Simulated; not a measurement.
**B2H2OZn: trial inputs and their diagnosis**

5 inputs were typed for B2H2OZn. Each is run as it stands; the log then has to tell whether the result can be used.

The runs use an electronic-structure code, Gaussian basis; the settings change from run to run.

## 1. The geometry

The geometry comes from an earlier relaxation with PBE0-D4 in a triple-zeta def2 set; it is a stationary point.

SMILES `[BH]1O[BH][Zn]1`, 6 atoms, charge 0, spin multiplicity 1.

Atoms are counted from 1 here; the program's logs count them from 0.

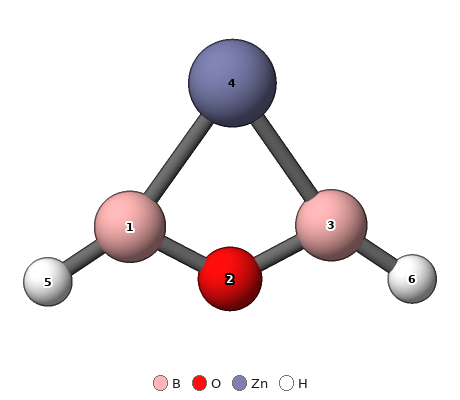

The geometry (boron pink, oxygen red, zinc blue, hydrogen white); atoms are numbered from 1 in the order of the file.

## 2. Try 1

Contents of in.yaml:

```yaml
crystal:
  periodic: [false, false, false]
  atoms:
    - {symbol: B, position_ang: [-0.685869, 0.532397, -0.892859]}
    - {symbol: O, position_ang: [0.081685, 0.627646, 0.076777]}
    - {symbol: B, position_ang: [0.750276, -0.702806, 0.821811]}
    - {symbol: Zn, position_ang: [-0.813923, -1.417317, -0.481547]}
    - {symbol: H, position_ang: [-0.845894, 1.585037, -1.478548]}
    - {symbol: H, position_ang: [1.376971, -0.518256, 1.751089]}
basis:
  gaussian: {orbitals: def2-mTZVPP, fitting: {mean_field: cc-pVTZ-jkfit}}
hamiltonian: {xc: {name: r2SCAN50}, dispersion: d3bjatm}
accuracy: high
scf: {lower_state_search: off}
output: {forces: true}
```

On the command line:

```
> dft run in.yaml --threads 2 --pin off --events-out ev --progress --plain --max-ram 4352MiB
```

The log of the run:

```text
Functional definition: r2SCAN50
  name "r2SCAN50"
  cite "Bursch, Neugebauer, Ehlert & Grimme, J. Chem. Phys. 156, 134105 (2022) doi:10.1063/5.0086040"
  cite "Furness, Kaplan, Ning, Perdew & Sun, J. Phys. Chem. Lett. 11, 8208 (2020) doi:10.1021/acs.jpclett.0c02405"
  cite "Furness, Kaplan, Ning, Perdew & Sun, J. Phys. Chem. Lett. 11, 9248 (2020) doi:10.1021/acs.jpclett.0c03077"
  parent r2scan
  parameter a = 0.5
  parameter k0 = 0.174
  parameter k1 = 0.065
  parameter a1 = 4.9479
  exchange = (1 - a)*r2scan_x(k0 = k0, k1 = k1, a1 = a1) + a*exact_x
  correlation = r2scan_c
these checks for a lower state are left out or cut short: stability, starts, cluster_reference, orbital_swaps, neighbouring_geometries, increment
Error: <dir> the basis set cc-pVTZ-JKFIT has no functions for Zn
```

It took 0.3 s on 2 threads of Arm Neoverse V1, shared host.

**Diagnosis.** Refused before any calculation. The fitting set named has no entry for an element of this molecule. Cure: leave the fitting key out, or name a set that covers all elements and suits the basis. Its coordinates are also moved off the relaxed structure.

## 3. Try 2

Contents of in.yaml:

```yaml
crystal:
  periodic: [false, false, false]
  atoms:
    - {symbol: B, position_ang: [-0.627193, 0.542081, -0.897440]}
    - {symbol: O, position_ang: [0.285908, 0.514741, 0.146410]}
    - {symbol: B, position_ang: [0.606465, -0.629057, 0.862721]}
    - {symbol: Zn, position_ang: [-0.811102, -1.552412, -0.460116]}
    - {symbol: H, position_ang: [-0.822298, 1.590105, -1.441754]}
    - {symbol: H, position_ang: [1.410420, -0.529459, 1.743878]}
basis:
  gaussian: {orbitals: "6-31G*", fitting: {mean_field: cc-pVTZ-jkfit}, point_charges: [{charge: 0.50, position_ang: [5.192, 0.008, 0.259]}]}
hamiltonian: {xc: {name: LC-wPBE}}
scf: {lower_state_search: off}
output: {forces: true}
```

Same command.

The log of the run:

```text
Functional definition: LC-wPBE
  name "LC-wPBE"
  cite "Vydrov & Scuseria, J. Chem. Phys. 125, 234109 (2006) doi:10.1063/1.2409292"
  cite "Heyd & Scuseria, J. Chem. Phys. 120, 7274 (2004) doi:10.1063/1.1668634"
  cite "Ernzerhof & Perdew, J. Chem. Phys. 109, 3313 (1998) doi:10.1063/1.476928"
  cite "Perdew, Burke & Ernzerhof, Phys. Rev. Lett. 77, 3865 (1996) doi:10.1103/PhysRevLett.77.3865"
  parent pbe
  parameter omega = 0.4/bohr
  exchange = pbe_x_sr(omega) + exact_x_lr(omega)
  correlation = pbe_c
these checks for a lower state are left out or cut short: stability, starts, cluster_reference, orbital_swaps, neighbouring_geometries, increment
Error: <dir> the basis set cc-pVTZ-JKFIT has no functions for Zn
```

Run time: 0.1 s. Hardware: 2 threads of Arm Neoverse V1, shared host.

What is wrong: The program refused the input. The fitting set named has no entry for an element of this molecule. Cure: leave the fitting key out, or name a set that covers all elements and suits the basis.

## 4. Try 3

Contents of in.yaml:

```yaml
crystal:
  periodic: [false, false, false]
  atoms:
    - {symbol: B, position_ang: [-0.627193, 0.542081, -0.897440]}
    - {symbol: O, position_ang: [0.285908, 0.514741, 0.146410]}
    - {symbol: B, position_ang: [0.606465, -0.629057, 0.862721]}
    - {symbol: Zn, position_ang: [-0.811102, -1.552412, -0.460116]}
    - {symbol: H, position_ang: [-0.822298, 1.590105, -1.441754]}
    - {symbol: H, position_ang: [1.410420, -0.529459, 1.743878]}
basis:
  gaussian: {orbitals: def2-mTZVPP}
total_charge: -1
magnetization: {spin_polarized: true, initial_magnetization: 1}
hamiltonian: {xc: {name: M06-2X}}
```

The command is unchanged.

The log of the run:

```text
Error: YAML parse error: error: line 14 column 19: hamiltonian.xc: no functional is named "M06-2X"; the names, which are not case-sensitive, are SVWN5, SPW92, PBE, PBE0, PBEsol, revPBE, revPBE0, RPBE, rPW86-PBE, HSE06, wPBEh, LC-wPBE, HISS, HF, BLYP, B3LYP, B3LYP5, BHLYP, CAM-B3LYP, r2SCAN, r2SCANh, r2SCAN0, r2SCAN50, B97, wB97, wB97X, wB97X-V, B97M-V, wB97M-V, B2PLYP, B2GP-PLYP, PBE0-DH, PBE-QIDH
  --> <input>:14:19
   |
12 | total_charge: -1
13 | magnetization: {spin_polarized: true, initial_magnetization: 1}
14 | hamiltonian: {xc: {name: M06-2X}}
   |                   ^ hamiltonian.xc: no functional is named "M06-2X"; the names, which are not case-sensitive, are SVWN5, SPW92, PBE, PBE0, PBEsol, revPBE, revPBE0, RPBE, rPW86-PBE, HSE06, wPBEh, LC-wPBE, HISS, HF, BLYP, B3LYP, B3LYP5, BHLYP, CAM-B3LYP, r2SCAN, r2SCANh, r2SCAN0, r2SCAN50, B97, wB97, wB97X, wB97X-V, B97M-V, wB97M-V, B2PLYP, B2GP-PLYP, PBE0-DH, PBE-QIDH
```

Wall time 0.05 s (2 threads of Arm Neoverse V1, shared host).

What is wrong: Refused before any calculation. The method's name isn't one that the program takes here. It also asks for charge -1 and multiplicity 2, another species or state than the molecule above. To mend it, name a functional that the program knows, and set charge and spin to those of the species named.

## 5. Try 4

Contents of in.yaml:

```yaml
crystal:
  periodic: [false, false, false]
  atoms:
    - {symbol: B, position_ang: [-0.627193, 0.542081, -0.897440]}
    - {symbol: O, position_ang: [0.285908, 0.514741, 0.146410]}
    - {symbol: B, position_ang: [0.606465, -0.629057, 0.862721]}
    - {symbol: Zn, position_ang: [-0.811102, -1.552412, -0.460116]}
    - {symbol: Xx, position_ang: [-0.822298, 1.590105, -1.441754]}
    - {symbol: H, position_ang: [1.410420, -0.529459, 1.743878]}
basis:
  gaussian: {orbitals: 6-31G}
hamiltonian: {xc: {name: PBE0-DH}}
```

Same command.

The log of the run:

```text
Error: YAML parse error: error: line 8 column 16: `Xx` is not an element symbol (H … Og, case-exact)
  --> <input>:8:16
   |
 6 |     - {symbol: B, position_ang: [0.606465, -0.629057, 0.862721]}
 7 |     - {symbol: Zn, position_ang: [-0.811102, -1.552412, -0.460116]}
 8 |     - {symbol: Xx, position_ang: [-0.822298, 1.590105, -1.441754]}
   |                ^ `Xx` is not an element symbol (H … Og, case-exact)
 9 |     - {symbol: H, position_ang: [1.410420, -0.529459, 1.743878]}
10 | basis:
   |
```

Run time: 0.05 s. Hardware: 2 threads of Arm Neoverse V1, shared host.

**Diagnosis.** Refused before any calculation. An element symbol is wrong. To mend it, correct the symbol.

## 6. Try 5

Contents of in.yaml:

```yaml
crystal:
  periodic: [false, false, false]
  atoms:
    - {symbol: B, position_ang: [-0.544661, 0.496400, -0.987148]}
    - {symbol: O, position_ang: [0.442056, 0.490889, 0.096526]}
    - {symbol: B, position_ang: [0.533317, -0.772754, 0.928453]}
    - {symbol: Zn, position_ang: [-0.756337, -1.571622, -0.315508]}
    - {symbol: H, position_ang: [-0.853420, 1.599858, -1.523759]}
    - {symbol: H, position_ang: [1.320788, -0.553968, 1.911128]}
basis:
  gaussian: {orbitals: "6-31G*"}
hamiltonian: {xc: {name: B2PLYP}}
relax: {f_tol: 0.001, max_steps: 1}
output: {forces: true}
```

Same command.

The log of the run:

```text
Functional definition: B2PLYP
  name "B2PLYP"
  cite "Grimme, J. Chem. Phys. 124, 034108 (2006) doi:10.1063/1.2148954"
  cite "Becke, Phys. Rev. A 38, 3098 (1988) doi:10.1103/PhysRevA.38.3098"
  cite "Lee, Yang & Parr, Phys. Rev. B 37, 785 (1988) doi:10.1103/PhysRevB.37.785"
  parameter a = 0.53
  parameter c = 0.27
  exchange = (1 - a)*b88_x + a*exact_x
  correlation = (1 - c)*lyp_c + c*(mp2_os + mp2_ss)
886 factors; integrals over basis functions are off by at most 4.4e-4 eV
mean field evaluation 1: about -51819.3130 eV, gradient 4.3e1 eV
mean field evaluation 2: about -51819.3505 eV, gradient 4.3e1 eV
mean field evaluation 4: about -51822.8614 eV, gradient 5.7e0 eV
mean field evaluation 8: about -51822.9392 eV, gradient 3.1e-1 eV
mean field evaluation 16: about -51822.9400 eV, gradient 1.7e-4 eV
mean field -51822.93999975 eV, -1904.4579181405 hartree, gradient 7.6e-6 eV, S^2 0.000000; 0 other end points of the search recorded, 0 dependent functions left out
8 core orbitals not correlated: weight in the atoms' cores, before any rotation towards them, 1.000 or more for the frozen orbitals, at most 0.000 for the correlated occupied ones
reference -51822.94014350 eV, -1904.4579234231 hartree; 17, 17 occupied and 60, 60 virtual orbitals, 886 factors
second order -22.38109565 eV of doubles, -0.00000000 eV of singles
the calculation of the forces begins
relax step   1: F+E_penalty+E_count = -51828.98289558 eV  Δ(F+E_penalty+E_count) = +0.000e0 eV  max|allowed force component| = 3.022e0 eV/Å  Δτ_max = 0.0000 Å  (45 SCF iters, accepted)
Error: geometry relaxation did not converge after 1 steps: max|allowed force component| = 3.02e0 eV/Å (threshold 1.0e-3). Raise `relax.max_steps` over both its present limit and 1, loosen `relax.f_tol`, or start from a geometry closer to equilibrium. Where this run's directory can be resumed (`checkpoint.write`), a resume goes on for up to `relax.max_steps` more
```

Wall time 6 s (2 threads of Arm Neoverse V1, shared host).

**Diagnosis.** The run did not converge. The relaxation is allowed too few steps for its threshold. The start was also shaken off the relaxed geometry, so there is far to go. Fix: raise relax.max_steps.

## 7. Summary

```tsv
try	level	ended	cause	time
1	r2SCAN50/def2-mTZVPP	refused	the fitting set named has no entry for an element of this molecule	0.3 s
2	LC-wPBE/6-31G*	refused	the fitting set named has no entry for an element of this molecule	0.1 s
3	M06-2X/def2-mTZVPP	refused	the method's name isn't one that the program takes here	0.05 s
4	PBE0-DH/6-31G	refused	an element symbol is wrong	0.05 s
5	B2PLYP/6-31G*	not converged	the relaxation is allowed too few steps for its threshold	6 s
```

**Reading.** 4 refused, 1 not converged. A refusal costs next to no computing time.
